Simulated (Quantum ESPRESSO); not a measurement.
# SiC (Moissanite 3C): zone-centre phonons, part 2 of 2

Which modes does SiC (Moissanite 3C) have at the zone centre?

Quantum ESPRESSO 7.5; DFT LDA, scalar-relativistic, plane waves, PseudoDojo norm-conserving pseudopotentials.

So far. Step 2 (A first look): A gap of 1.3 eV opens on this mesh, so the crystal is taken as an insulator; the start stands at -4.9 GPa. Step 4 (Self-consistent run for the response): The cell stands at 0.0060 GPa, close enough for phonons. The relaxed cell has a = 4.326 Å (conventional setting).

**5. Linear response at Γ**

At q = 0 one unit cell holds all displacements; symmetry groups them into irreducible representations that are solved one by one. The response to a field gives ε∞ and the Born charges, which polar modes need.

ph.in reads:

```
phonons
 &inputph
    prefix='x',
    outdir='./tmp',
    fildyn='g.dyn',
    tr2_ph=1.0d-18,
    epsil=.true.,
 /
0.000000000000 0.000000000000 0.000000000000
```

Started as:

```sh
> OMP_NUM_THREADS=1 mpirun -n 4 ph.x -nk 4 -in ph.in > ph.out
```

The log of the run:

```text
[banners, grids, parts of the stress and lines that vanish by symmetry left out]
[banner, memory and clock lines left out]
Program PHONON v.7.5

     ./tmp/x.save/

     IMPORTANT: XC functional enforced from input :
     Exchange-correlation= PW
                           (   1   4   0   0   0   0   0)
     Any further DFT definition will be discarded
     Please, verify this is what you really want

     G-vector sticks info

     Reading collected, re-writing distributed wavefunctions in ./tmp/

     Number and degeneracy of irreps per q-point
       N         xq(1)         xq(2)         xq(3)   N irreps
       1   0.000000000   0.000000000   0.000000000       2
        3   3

     Calculation of q =    0.0000000   0.0000000   0.0000000

     phonons

     bravais-lattice index     =            0
     lattice parameter (alat)  =       5.7799  a.u.
     unit-cell volume          =     136.5386 (a.u.)^3
     number of atoms/cell      =            2
     number of atomic types    =            2
     kinetic-energy cut-off    =      90.0000  Ry
     charge density cut-off    =     360.0000  Ry
     convergence threshold     =      1.0E-18
     beta                      =       0.7000
     number of iterations used =            4
     Exchange-correlation= PW
                           (   1   4   0   0   0   0   0)

     celldm(1)=    5.77994  celldm(2)=    0.00000  celldm(3)=    0.00000
     celldm(4)=    0.00000  celldm(5)=    0.00000  celldm(6)=    0.00000

     crystal axes: (cart. coord. in units of alat)
               a(1) = ( -0.7071  0.0000  0.7071 )
               a(2) = (  0.0000  0.7071  0.7071 )
               a(3) = ( -0.7071  0.7071  0.0000 )

     reciprocal axes: (cart. coord. in units 2 pi/alat)
               b(1) = ( -0.7071 -0.7071  0.7071 )
               b(2) = (  0.7071  0.7071  0.7071 )
               b(3) = ( -0.7071  0.7071 -0.7071 )

     Atoms inside the unit cell:

     Cartesian axes

     site n.  atom      mass           positions (alat units)
        1  Si     28.0850   tau(    1) = (    0.00000    0.00000    0.00000  )
        2  C      12.0110   tau(    2) = (   -0.35355    0.35355    0.35355  )

     Computing dynamical matrix for
                    q = (   0.0000000   0.0000000   0.0000000 )

     25 Sym.Ops. (with q -> -q+G )

     G cutoff =  304.6420  (  15665 G-vectors)     FFT grid: ( 36, 36, 36)
     number of k points=    72
                       cart. coord. in units 2pi/alat
        k(    1) = (   0.0000000   0.0000000   0.0000000), wk =   0.0011574
        k(    2) = (  -0.0589256   0.0589256  -0.0589256), wk =   0.0092593
        k(    3) = (  -0.1178511   0.1178511  -0.1178511), wk =   0.0092593
        [... further k-points left out ...]

     PseudoPot. # 1 for Si read from file:
     ./pseudo/Si.upf
     Pseudo is Norm-conserving + core correction, Zval =  4.0
     Using radial grid of 1510 points,  6 beta functions with:
                l(1) =   0
                l(2) =   0
                l(3) =   1
                l(4) =   1
                l(5) =   2
                l(6) =   2

     PseudoPot. # 2 for C  read from file:
     ./pseudo/C.upf
     Pseudo is Norm-conserving + core correction, Zval =  4.0
     Using radial grid of 1234 points,  4 beta functions with:
                l(1) =   0
                l(2) =   0
                l(3) =   1
                l(4) =   1

     Mode symmetry, T_d (-43m)  point group:

     Electric field:
     Dielectric constant
     Born effective charges as d Force / d E

     Atomic displacements:
     There are    2 irreducible representations

     Representation     1      3 modes -  To be done

     Representation     2      3 modes -  To be done

     Alpha used in Ewald sum =   2.8000

     Electric Fields Calculation

      iter #   1   av.it.:   6.8
      thresh= 1.000E-02 alpha_mix =  0.700 |ddv_scf|^2 =  7.689E-08

      iter #   2   av.it.:  11.5
      thresh= 2.773E-05 alpha_mix =  0.700 |ddv_scf|^2 =  7.599E-10

      iter #   3   av.it.:  11.8
      thresh= 2.757E-06 alpha_mix =  0.700 |ddv_scf|^2 =  4.045E-11

      iter #   4   av.it.:  11.9
      thresh= 6.360E-07 alpha_mix =  0.700 |ddv_scf|^2 =  2.774E-13

      iter #   5   av.it.:  11.2
      thresh= 5.267E-08 alpha_mix =  0.700 |ddv_scf|^2 =  3.791E-15

      iter #   6   av.it.:  11.1
      thresh= 6.157E-09 alpha_mix =  0.700 |ddv_scf|^2 =  5.979E-17

      iter #   7   av.it.:  11.7
      thresh= 7.732E-10 alpha_mix =  0.700 |ddv_scf|^2 =  1.743E-20

     End of electric fields calculation

          Dielectric constant in cartesian axis

          (       6.878850855      -0.000000000      -0.000000000 )
          (       0.000000000       6.878850855       0.000000000 )
          (      -0.000000000      -0.000000000       6.878850855 )

          Effective charges (d Force / dE) in cartesian axis without acoustic sum rule applied (asr)

           atom    1  Si    Mean Z*:        2.72195
      Ex  (        2.72195        0.00000        0.00000 )
      Ey  (        0.00000        2.72195       -0.00000 )
      Ez  (        0.00000       -0.00000        2.72195 )
           atom    2  C     Mean Z*:       -2.72347
      Ex  (       -2.72347        0.00000       -0.00000 )
      Ey  (        0.00000       -2.72347       -0.00000 )
      Ez  (       -0.00000       -0.00000       -2.72347 )

          Effective charges Sum: Mean:       -0.00151
             -0.00151        0.00000       -0.00000
              0.00000       -0.00151       -0.00000
             -0.00000       -0.00000       -0.00151

          Effective charges (d Force / dE) in cartesian axis with asr applied:
           atom    1  Si    Mean Z*:        2.72271
      E*x (        2.72271       -0.00000        0.00000 )
      E*y (       -0.00000        2.72271        0.00000 )
      E*z (        0.00000        0.00000        2.72271 )
           atom    2  C     Mean Z*:       -2.72271
      E*x (       -2.72271        0.00000       -0.00000 )
      E*y (        0.00000       -2.72271       -0.00000 )
      E*z (       -0.00000       -0.00000       -2.72271 )

     Representation #   1 modes #   1   2   3

     Self-consistent Calculation

      iter #   1   av.it.:   7.3
      thresh= 1.000E-02 alpha_mix =  0.700 |ddv_scf|^2 =  2.144E-07

      iter #   2   av.it.:  11.8
      thresh= 4.631E-05 alpha_mix =  0.700 |ddv_scf|^2 =  2.194E-09

      iter #   3   av.it.:  12.0
      thresh= 4.684E-06 alpha_mix =  0.700 |ddv_scf|^2 =  4.774E-11

      iter #   4   av.it.:  12.1
      thresh= 6.909E-07 alpha_mix =  0.700 |ddv_scf|^2 =  2.469E-13

      iter #   5   av.it.:  11.6
      thresh= 4.969E-08 alpha_mix =  0.700 |ddv_scf|^2 =  5.016E-15

      iter #   6   av.it.:  11.8
      thresh= 7.083E-09 alpha_mix =  0.700 |ddv_scf|^2 =  2.769E-17

      iter #   7   av.it.:  11.7
      thresh= 5.262E-10 alpha_mix =  0.700 |ddv_scf|^2 =  1.653E-19

     End of self-consistent calculation

     Convergence has been achieved

     Representation #   2 modes #   4   5   6

     Self-consistent Calculation

      iter #   1   av.it.:   5.9
      thresh= 1.000E-02 alpha_mix =  0.700 |ddv_scf|^2 =  6.230E-09

      iter #   2   av.it.:  11.8
      thresh= 7.893E-06 alpha_mix =  0.700 |ddv_scf|^2 =  2.873E-10

      iter #   3   av.it.:  11.7
      thresh= 1.695E-06 alpha_mix =  0.700 |ddv_scf|^2 =  1.031E-11

      iter #   4   av.it.:  11.9
      thresh= 3.212E-07 alpha_mix =  0.700 |ddv_scf|^2 =  6.694E-14

      iter #   5   av.it.:  12.0
      thresh= 2.587E-08 alpha_mix =  0.700 |ddv_scf|^2 =  1.741E-15

      iter #   6   av.it.:  12.2
      thresh= 4.172E-09 alpha_mix =  0.700 |ddv_scf|^2 =  5.129E-18

      iter #   7   av.it.:  11.8
      thresh= 2.265E-10 alpha_mix =  0.700 |ddv_scf|^2 =  1.599E-19

     End of self-consistent calculation

     Convergence has been achieved

     Number of q in the star =    1
     List of q in the star:
          1   0.000000000   0.000000000   0.000000000

          Dielectric constant in cartesian axis

          (       6.878850855      -0.000000000      -0.000000000 )
          (       0.000000000       6.878850855       0.000000000 )
          (      -0.000000000      -0.000000000       6.878850855 )

          Effective charges (d Force / dE) in cartesian axis without acoustic sum rule applied (asr)

           atom    1  Si    Mean Z*:        2.72195
      Ex  (        2.72195        0.00000        0.00000 )
      Ey  (        0.00000        2.72195       -0.00000 )
      Ez  (        0.00000       -0.00000        2.72195 )
           atom    2  C     Mean Z*:       -2.72347
      Ex  (       -2.72347        0.00000       -0.00000 )
      Ey  (        0.00000       -2.72347       -0.00000 )
      Ez  (       -0.00000       -0.00000       -2.72347 )

          Effective charges Sum: Mean:       -0.00151
             -0.00151        0.00000       -0.00000
              0.00000       -0.00151       -0.00000
             -0.00000       -0.00000       -0.00151

          Effective charges (d Force / dE) in cartesian axis with asr applied:
           atom    1  Si    Mean Z*:        2.72271
      E*x (        2.72271       -0.00000        0.00000 )
      E*y (       -0.00000        2.72271        0.00000 )
      E*z (        0.00000        0.00000        2.72271 )
           atom    2  C     Mean Z*:       -2.72271
      E*x (       -2.72271        0.00000       -0.00000 )
      E*y (        0.00000       -2.72271       -0.00000 )
      E*z (       -0.00000       -0.00000       -2.72271 )

     Diagonalizing the dynamical matrix

     q = (    0.000000000   0.000000000   0.000000000 )

 **************************************************************************
     freq (    1) =      -0.028412 [THz] =      -0.947737 [cm-1]
     freq (    2) =      -0.028412 [THz] =      -0.947737 [cm-1]
     freq (    3) =      -0.028412 [THz] =      -0.947737 [cm-1]
     freq (    4) =      23.926420 [THz] =     798.099477 [cm-1]
     freq (    5) =      23.926420 [THz] =     798.099477 [cm-1]
     freq (    6) =      23.926420 [THz] =     798.099477 [cm-1]
 **************************************************************************

     Mode symmetry, T_d (-43m)  point group:

     freq (   1-   3) =         -0.9  [cm-1]   --> T_2  G_15 P_4   I+R
     freq (   4-   6) =        798.1  [cm-1]   --> T_2  G_15 P_4   I+R
```

The job ended after 62 s (4 MPI ranks of Arm Neoverse V1, shared host).

Read from the output:

| Item | Value |
| --- | --- |
| miss of the charge sum rule | 0.001520 e |
| largest acoustic frequency at the zone centre before the sum rule | -0.95 cm⁻¹ |
| highest optical zone-centre mode (no LO-TO term) | 798.1 cm⁻¹ |
| lowest optical zone-centre mode | 798.1 cm⁻¹ |
| mean high-frequency dielectric constant | 6.879 |
| largest Born charge in size (third of the trace) | 2.724 e |

Born charge (rows field, columns displacement), before the sum rule (e), principal values of the symmetric part by kind of site:

```
atom  atoms with these values    low  middle   high   mean
 Si1                        1   2.72    2.72   2.72   2.72
  C2                        1  -2.72   -2.72  -2.72  -2.72
```

In full for Si1:

```
2.72 0.00 0.00
0.00 2.72 0.00
0.00 0.00 2.72
```

High-frequency dielectric tensor:

```
6.88 0.00 0.00
0.00 6.88 0.00
0.00 0.00 6.88
```

The acoustic modes at Γ come out as far as 0.9 cm⁻¹ from zero, where they should vanish, a small numerical error; the Born charges miss their sum rule by 0.0015 e, which is good.

**6. Zone-centre analysis**

A rigid shift of the crystal must cost nothing, but grids and finite bases break this; the acoustic sum rule is imposed before the matrix is diagonalised again. With Born charges the intensities follow, and the static dielectric tensor.

dynmat.in reads:

```
 &input
    fildyn='g.dyn',
    asr='simple',
    fileig='dynmat.eig',
    lperm=.true.,
 /
```

Started as:

```sh
> dynmat.x -in dynmat.in > dynmat.out
```

The log of the run:

```text
[banner, memory and clock lines left out]
Program DYNMAT v.7.5

     Reading Dynamical Matrix from file g.dyn
     ...Force constants read
     ...epsilon and Z* read
     A direction for q was not specified:TO-LO splitting will be absent

     Polarizability (A^3 units)
     multiply by 0.337882 for Clausius-Mossotti correction
         9.465455    0.000000   -0.000000
        -0.000000    9.465455   -0.000000
        -0.000000    0.000000    9.465455

     IR activities are in (D/A)^2/amu units

# mode   [cm-1]    [THz]      IR
    1      0.00    0.0000    0.0000
    2      0.00    0.0000    0.0000
    3      0.00    0.0000    0.0000
    4    798.10   23.9265   20.3291
    5    798.10   23.9265   20.3291
    6    798.10   23.9265   20.3291

Electronic dielectric permittivity tensor (relative, adimensional)
         6.878851    0.000000   -0.000000
        -0.000000    6.878851   -0.000000
        -0.000000    0.000000    6.878851

 ... with zone-center polar mode contributions
        10.243174    0.000000    0.000000
         0.000000   10.243174    0.000000
         0.000000    0.000000   10.243174
```

It took 0.45 s on 1 thread.

Read from the output:

```yaml
mean_static_dielectric_constant: 10.24
```

Unit eigenvectors of the mass-weighted matrix after the sum rule; no LO-TO term. Modes at Γ, with each element's share of the kinetic energy:

```
mode  frequency (cm⁻¹)  symmetry  Si %  C %
   1               0.0  acoustic    70   30
   2               0.0  acoustic    70   30
   3               0.0  acoustic    70   30
   4             798.1        T2    30   70
   5             798.1        T2    30   70
   6             798.1        T2    30   70
```

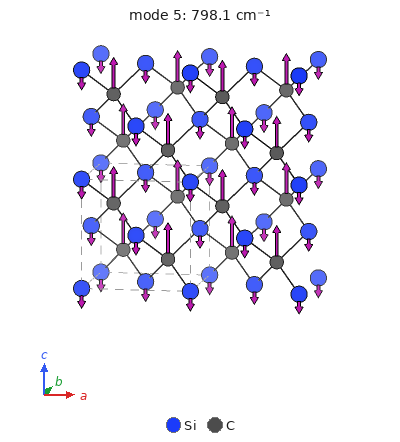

Displacement patterns of mode 5 at Γ; arrows are exaggerated. Bonds to atoms that aren't drawn are left out. 2×1×2 conventional cells are drawn. Some periodic images of atoms are drawn too.

Degenerate modes summed, no LO-TO term. Infrared lines, with heights relative to the strongest:

```
position (cm⁻¹)  lines merged  label  IR intensity, relative
            798             3     T2                     100
```

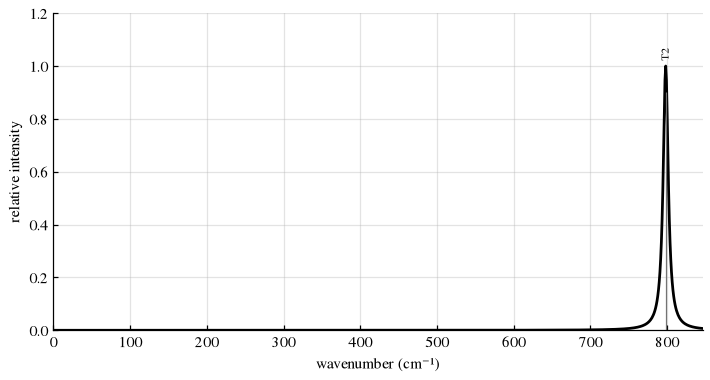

The infrared spectrum, broadened with Lorentzians of width 8 cm⁻¹; bars mark the lines.

Static dielectric tensor (ions relaxed, fixed cell):

```
10.24  0.00  0.00
 0.00 10.24  0.00
 0.00  0.00 10.24
```

The rule moves no optical mode by more than 0.1 cm⁻¹.

**7. The LO-TO splitting (1 0 0)**

A longitudinal polar mode sets up a macroscopic field that stiffens it; the term hangs on the direction from which q goes to zero.

dynmat.in reads:

```
 &input
    fildyn='g.dyn',
    asr='simple',
    fileig='dynmat.eig',
    q(1)=1.0,
    q(2)=0.0,
    q(3)=0.0,
 /
```

Started as:

```sh
> dynmat.x -in dynmat.in > dynmat.out
```

The log of the run:

```text
[banner, memory and clock lines left out]
Program DYNMAT v.7.5

     Reading Dynamical Matrix from file g.dyn
     ...Force constants read
     ...epsilon and Z* read

     Polarizability (A^3 units)
     multiply by 0.337882 for Clausius-Mossotti correction
         9.465455    0.000000   -0.000000
        -0.000000    9.465455   -0.000000
        -0.000000    0.000000    9.465455

     IR activities are in (D/A)^2/amu units

# mode   [cm-1]    [THz]      IR
    1     -0.00   -0.0000    0.0000
    2      0.00    0.0000    0.0000
    3      0.00    0.0000    0.0000
    4    798.10   23.9265   20.3291
    5    798.10   23.9265   20.3291
    6    973.91   29.1970   20.3291
```

It took 0.45 s on 1 thread.

Read from the output:

* highest mode moved by the LO-TO term: 973.9 cm⁻¹

Zone-centre frequencies as printed; negative means imaginary. Modes:

```
mode  frequency (cm⁻¹)
   1                 0
   2                 0
   3                 0
   4             798.1
   5             798.1
   6             973.9
```

The field moves one mode, from 798 to 974 cm⁻¹; the others stay.

**8. Outcome**

```
space group after relaxation                                           : F-43m
volume per atom                                                        : 10.1 Å³
gap on the k-mesh                                                      : 1.31 eV
highest optical zone-centre mode (no LO-TO term)                       : 798.1 cm⁻¹
highest mode moved by the LO-TO term                                   : 973.9 cm⁻¹
mean high-frequency dielectric constant                                : 6.88
largest Born charge in size (third of the trace)                       : 2.72 e
mean static dielectric constant                                        : 10.2
imaginary optical modes at the zone centre (no q mesh in this session) : none
```

What this shows: At the LDA level the optical modes of SiC (Moissanite 3C) at the zone centre (no LO-TO term) lie at 798 cm⁻¹. Along the directions run, the highest mode that the macroscopic field moves lies at 974 cm⁻¹. Lattice motion raises the mean dielectric constant from 6.879 to 10.24. The Lyddane-Sachs-Teller relation holds: (ωLO/ωTO)² is 1.49 and ε₀/ε∞ is 1.49. These are harmonic frequencies at zero temperature: anharmonic shifts and linewidths and thermal expansion are left out.

Comparison with the measured values:

| quantity | measured | LDA PseudoDojo norm-conserving, Quantum ESPRESSO |
| --- | --- | --- |
| lattice constant a (Å) | 4.357 | 4.326 (-0.7 %) |
| ε∞ (mean of the tensor) | 6.49 | 6.88 (+6.0 %) |
| Raman mode, TO, upper component of the … (cm⁻¹) | 794.3 | 798 (+0.5 %) |
| infrared mode, TO at Gamma (cm⁻¹) | 797.5 | 798 (+0.1 %) |

Measured values from arxiv:1210.3244 (2012), arxiv:astro-ph/9903031 (1999), pmc:10585298 (2023) and arxiv:0803.1210 (2008).

**Verdict.** The lattice constant a is off by -0.7 %: fair agreement. The ε∞ is off by +6.0 %: good agreement. The Raman mode is off by +0.5 %: good agreement. The infrared mode is off by +0.1 %: good agreement. The grades are ours: good and fair within 0.7 and 1.5 % for the lattice constant a, 7 and 18 % for the ε∞, 3 and 7 % for the Raman mode and 3 and 7 % for the infrared mode. Zero-point motion and thermal expansion (measured at up to 292 K) are not in the computed lattice constants, Raman mode and infrared mode.

[Host names and launcher messages were left out of these logs when they were recorded.]

[Logs are printed without paths, hosts, clocks, repeated set-up lines and the standing remarks that a program may print on its own settings, such as how far it seeks lower states.]

[Hosts, paths, dates, database ids (printed as entryN), source tags and the programs' standing remarks are cut or masked in the printed files.]
